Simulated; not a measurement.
## Two runs on MgSe

System: MgSe (Cmcm, 4 atoms in the cell).
Method of run A: DFT PBE, scalar-relativistic, plane waves, PAW, no spin polarisation.

The structure derives from an entry of the Crystallography Open Database. Text and figures count atoms from 1; the logs count them from 0 in places.

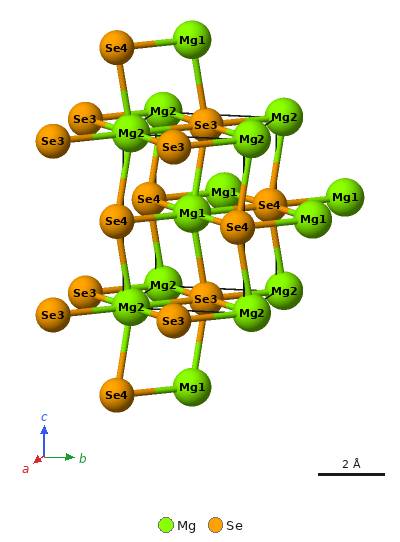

Fig. 1: The structure (ball-and-stick view of the cell of the calculation, seen slightly off an axis; bonded neighbours outside the cell are drawn too; atoms are numbered from 1 in the order of the input). Near neighbours in the crystal (not all of them lie inside the picture): Mg has 6 Se at 2.64 to 2.73 Å; Se has 6 Mg at 2.64 to 2.73 Å.

### The input, run A
```yaml
crystal:
  lattice:
    - [0.0, -2.6855515803, -2.6855515803]
    - [0.0, 2.6855515803, -2.6855515803]
    - [5.3711031606, 0.0, 0.0]
  atoms:
    - { symbol: Mg, position: [0.5502285084, 0.4497714916, 0.5] }
    - { symbol: Mg, position: [-0.0502285084, 0.0502285084, 0.0] }
    - { symbol: Se, position: [0.458419602, 0.541580398, 0.0] }
    - { symbol: Se, position: [0.041580398, -0.041580398, 0.5] }
basis:
  ecutwfc: 520.0
kpoints:
  mp_grid: { grid: [8, 8, 6] }
hamiltonian:
  xc: pbe
  pseudopotentials: { kind: paw }
scf:
  occupations: { method: gaussian, width: 0.05 }
output:
  forces: true
  stress: true
  eigenvalues: true
```

Command:
```bash
dft run input.yaml --threads 1 --pin off --max-ram 2048MiB --backend cpu --events-out ev --progress --plain --runs-dir out
```

Hardware: 1 thread of Arm Neoverse N1, 98 GiB of memory available, shared host.

### Output, shortened to warnings, some set-up lines, iterations and results (run A)
```
Basis set: ecut = 520 eV, 2071 PW (Γ), exchange–correlation on 60×60×80 points (8 copies of the dense FFT grid, shifted against one another)
Symmetry: 8 space group operations
k-points: 84 of 384
Initial density: superposition of atomic densities (neutral atoms: chi_scale 0, normalization atom), corrected by the library's trained network
[...]
SCF iter   1: F=—  HF=-14790.493328 eV  |F-HF|=—  |Δ(HF+E_count)|=         —  Δρ=1.07e-3  dr2=9.07e-4  ethr=1.77e-3  ⟨swp⟩=6.5  Hψ=11162  notcnv=0
SCF iter   2: F=—  HF=-14790.492727 eV  |F-HF|=—  |Δ(HF+E_count)|=   6.01e-4  Δρ=6.79e-4  dr2=4.25e-4  ethr=1.74e-6  ⟨swp⟩=2.3  Hψ=4592  notcnv=0
SCF iter   3: F=—  HF=-14790.492786 eV  |F-HF|=—  |Δ(HF+E_count)|=   5.90e-5  Δρ=3.41e-4  dr2=9.81e-5  ethr=8.17e-7  ⟨swp⟩=3.0  Hψ=4729  notcnv=0
SCF iter   4: F=—  HF=-14790.492669 eV  |F-HF|=—  |Δ(HF+E_count)|=   1.17e-4  Δρ=1.42e-4  dr2=1.30e-5  ethr=1.89e-7  ⟨swp⟩=2.0  Hψ=4561  notcnv=0
SCF iter   5: F=—  HF=-14790.492665 eV  |F-HF|=—  |Δ(HF+E_count)|=   4.29e-6  Δρ=4.13e-5  dr2=1.06e-6  ethr=2.50e-8  ⟨swp⟩=2.1  Hψ=3304  notcnv=0
SCF iter   6: F=-14790.492665 eV  HF=-14790.492665 eV  |F-HF|=2.66e-9  |Δ(HF+E_count)|=   6.69e-8  Δρ=4.09e-6  dr2=1.35e-8  ethr=1.92e-10  ⟨swp⟩=5.1  Hψ=12091  notcnv=0
SCF 1 converged in 6 iterations: F = -14790.492665 eV  dr2 = 1.35e-8
SCF converged after 6 iterations
Free energy (F): -14790.492665 eV
Harris-Foulkes:  -14790.492665 eV  (|F-HF|=2.66e-9)
Internal energy: -14790.492665 eV  (E = F + TS)
E sigma→0 (E₀):  -14790.492665 eV
Fermi energy:    9.342154 eV
--- Per-component energies (eV) ---
  E_band       = -1372.008856
  E_kinetic    = 395.979356
  E_local      = -7505.046340  (includes V_loc(G=0)·N_el)
  E_nonlocal   = -1002.979565
  E_hartree    = 3316.655422
  E_xc         = -270.617598
  E_vxc        = -276.859333  (∫ρ·V_xc dr)
  E_paw        = -4406.471173  (= ΣΔE_a)
  E_vpaw       = 383.580659  (= ΣTr[D̂ρ^β])
  E_aug_tail   = -0.000418  (compensation charges beyond the density's cutoff)
  E_ewald      = -5318.012349
  E_smearing   = -0.000000  (= −TS)
  E_closure    = 0.000000  (closes the sum)
  Σ components = -14790.492665   (vs F -14790.492665, Δ=0.00e0)
--- Forces (eV/Å), atoms counted from 1 ---
  atom   1  Mg     0.00000000     0.23595933     0.00000000
  atom   2  Mg     0.00000000    -0.23595933     0.00000000
  atom   3  Se     0.00000000    -0.42473283     0.00000000
  atom   4  Se     0.00000000     0.42473283     0.00000000
  max |Σ_I F_I| component: 0.00e0 eV/Å
--- Stress (GPa, compression-positive) ---
        4.411787       0.000000       0.000000
        0.000000       5.685163       0.000000
        0.000000       0.000000       5.068509
  P = ⅓ Tr σ = 5.0552 GPa (50.552 kbar)
```

For run B the input was changed thus:
```diff
-    - [0.0, -2.6855515803, -2.6855515803]
-    - [0.0, 2.6855515803, -2.6855515803]
-    - [5.3711031606, 0.0, 0.0]
+    - [0.0, -2.7084131989, -2.7084131989]
+    - [0.0, 2.7084131989, -2.7084131989]
+    - [5.4168263978, 0.0, 0.0]
```

Predict how the results change.

With the same functional and potentials, run B lies 12.6 meV per atom lower. The gap on the mesh goes from 1.56 to 1.52 eV. The pressure goes from 5.06 to 3.10 GPa. The volume per atom goes from 19.37 to 19.87 Å³. The cell is scaled evenly with the atoms at fixed fractional positions, so −ΔP/Δ ln V estimates the bulk modulus midway between the two volumes: about 77 GPa. The number of SCF iterations is the same. The plane waves at Γ go from 2071 to 2157.

### Output, shortened to warnings, some set-up lines, iterations and results (run B)
```
Basis set: ecut = 520 eV, 2157 PW (Γ), exchange–correlation on 60×60×90 points (8 copies of the dense FFT grid, shifted against one another)
Symmetry: 8 space group operations
k-points: 84 of 384
Initial density: superposition of atomic densities (neutral atoms: chi_scale 0, normalization atom), corrected by the library's trained network
[...]
SCF iter   1: F=—  HF=-14790.543815 eV  |F-HF|=—  |Δ(HF+E_count)|=         —  Δρ=1.07e-3  dr2=9.86e-4  ethr=1.77e-3  ⟨swp⟩=6.5  Hψ=11078  notcnv=0
SCF iter   2: F=—  HF=-14790.543159 eV  |F-HF|=—  |Δ(HF+E_count)|=   6.57e-4  Δρ=6.81e-4  dr2=4.63e-4  ethr=1.90e-6  ⟨swp⟩=2.4  Hψ=4690  notcnv=0
SCF iter   3: F=—  HF=-14790.543204 eV  |F-HF|=—  |Δ(HF+E_count)|=   4.50e-5  Δρ=3.60e-4  dr2=1.07e-4  ethr=8.90e-7  ⟨swp⟩=3.0  Hψ=4730  notcnv=0
SCF iter   4: F=—  HF=-14790.543141 eV  |F-HF|=—  |Δ(HF+E_count)|=   6.29e-5  Δρ=1.44e-4  dr2=1.34e-5  ethr=2.06e-7  ⟨swp⟩=2.0  Hψ=4562  notcnv=0
SCF iter   5: F=—  HF=-14790.543186 eV  |F-HF|=—  |Δ(HF+E_count)|=   4.54e-5  Δρ=4.39e-5  dr2=1.25e-6  ethr=2.58e-8  ⟨swp⟩=2.0  Hψ=3133  notcnv=0
SCF iter   6: F=-14790.543186 eV  HF=-14790.543186 eV  |F-HF|=7.34e-9  |Δ(HF+E_count)|=   9.66e-8  Δρ=5.36e-6  dr2=2.64e-8  ethr=1.92e-10  ⟨swp⟩=5.1  Hψ=12724  notcnv=0
SCF 1 converged in 6 iterations: F = -14790.543186 eV  dr2 = 2.64e-8
SCF converged after 6 iterations
Free energy (F): -14790.543186 eV
Harris-Foulkes:  -14790.543186 eV  (|F-HF|=7.34e-9)
Internal energy: -14790.543186 eV  (E = F + TS)
E sigma→0 (E₀):  -14790.543186 eV
Fermi energy:    8.980700 eV
--- Per-component energies (eV) ---
  E_band       = -1388.556313
  E_kinetic    = 394.665234
  E_local      = -7577.668266  (includes V_loc(G=0)·N_el)
  E_nonlocal   = -1002.820245
  E_hartree    = 3345.216873
  E_xc         = -269.978712
  E_vxc        = -276.006774  (∫ρ·V_xc dr)
  E_paw        = -4406.834453  (= ΣΔE_a)
  E_vpaw       = 382.830973  (= ΣTr[D̂ρ^β])
  E_aug_tail   = -0.000419  (compensation charges beyond the density's cutoff)
  E_ewald      = -5273.123198
  E_smearing   = -0.000000  (= −TS)
  E_closure    = -0.000000  (closes the sum)
  Σ components = -14790.543186   (vs F -14790.543186, Δ=0.00e0)
--- Forces (eV/Å), atoms counted from 1 ---
  atom   1  Mg     0.00000000     0.22569357     0.00000000
  atom   2  Mg     0.00000000    -0.22569357     0.00000000
  atom   3  Se     0.00000000    -0.44294996     0.00000000
  atom   4  Se     0.00000000     0.44294996     0.00000000
  max |Σ_I F_I| component: 0.00e0 eV/Å
--- Stress (GPa, compression-positive) ---
        2.563597       0.000000       0.000000
        0.000000       3.638839       0.000000
        0.000000       0.000000       3.091936
  P = ⅓ Tr σ = 3.0981 GPa (30.981 kbar)
```

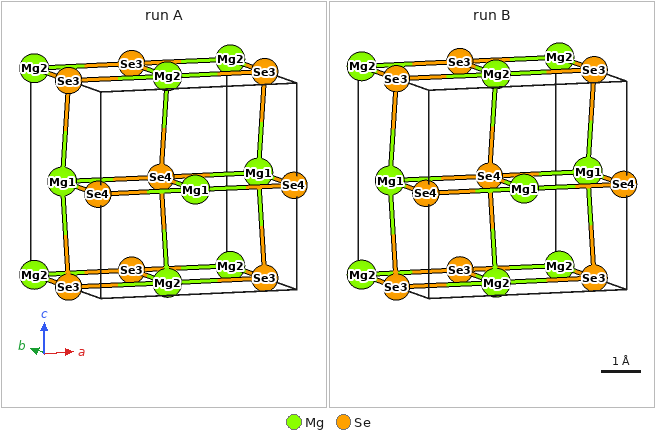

Fig. 2: The two input geometries at one scale (ball-and-stick view of the cell 2 times as large as that of the calculation, set on its symmetry axes, seen at an oblique angle). The atoms keep their places relative to the cell (all moves are under 0.005 Å). The volume changes by +2.6 %, with a = b = c 5.371 → 5.417 Å (+0.9 %). Among the contacts that change: Mg1–Se4 2.732 → 2.755 Å, Mg1–Se3 2.730 → 2.754 Å.

### The two runs side by side

| quantity | run A | run B |
| --- | --- | --- |
| outcome | converged | converged |
| free energy per atom (eV) | −3697.6232 | −3697.6358 |
| gap on the mesh (eV) | 1.56 | 1.52 |
| pressure (GPa) | 5.06 | 3.10 |
| volume per atom (Å³) | 19.37 | 19.87 |
| largest force (eV/Å) | 0.425 | 0.443 |
| SCF iterations | 6 | 6 |
| irreducible k-points | 84 | 84 |
| plane waves at Γ | 2071 | 2157 |
| wall time (shared host) | 23 s | 26 s |

For run A: The cell is under a pressure of 5.1 GPa at this level, so it is not at its equilibrium volume.
